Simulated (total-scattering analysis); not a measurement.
# Zn₅₀S₂₅Se₂₅ at different temperatures

The plot shows two simulated samples of Zn₅₀S₂₅Se₂₅ that differ in temperature. The method: classical molecular dynamics, Stillinger-Weber II-VI potential (Zhou et al., Phys. Rev. B 88, 085309 (2013)). Each curve is an average over some 8 ps. The melt was made from a random start and cooled at 50 K/ps.

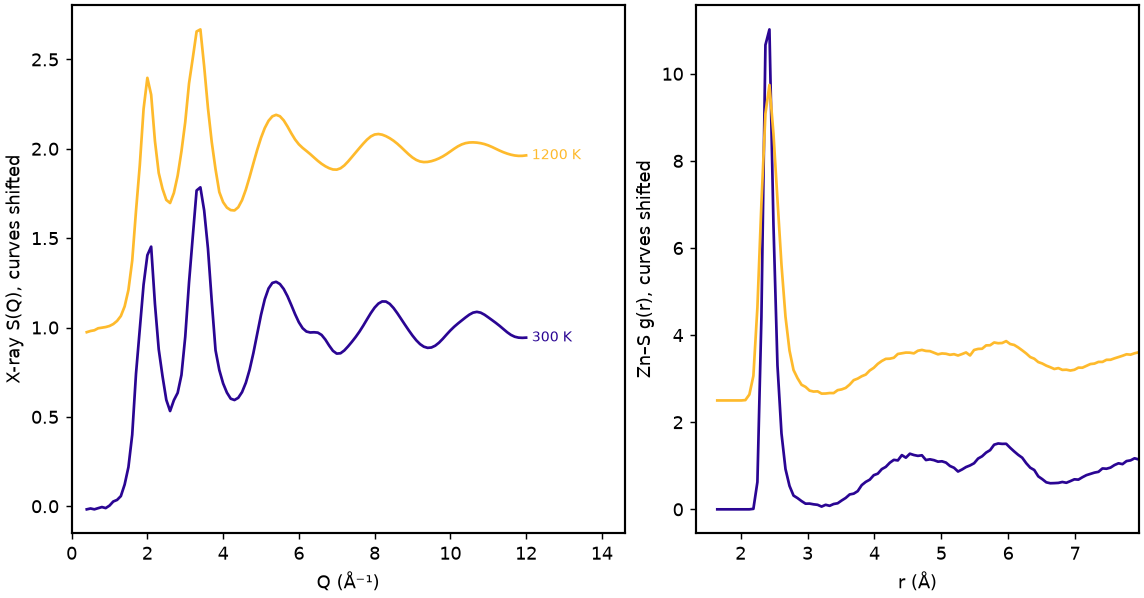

| temperature (K) | density (g/cm³) | highest peak of S(Q) (Å⁻¹) | S there | Zn–S distance (Å) | S around Zn up to 3.3 Å |
| --- | --- | --- | --- | --- | --- |
| 300 | 4.48 | 3.36 | 1.79 | 2.40 | 2.1 |
| 1200 | 4.41 | 3.35 | 1.70 | 2.42 | 2.1 |

The highest peak of S(Q) hardly changes in height between 1200 and 300 K (1.70 and 1.79). The hottest sample is 1.5 % less dense than the coldest. In this model the atoms hardly diffuse even at 1200 K: the sample is stiff or solid at all of these temperatures.

The run (LAMMPS, dynamics of 91800 steps in all, Zn2SeS, 800 atoms) took 1.9 min on 1 thread of AMD EPYC 9R45 (Zen 5), shared host.
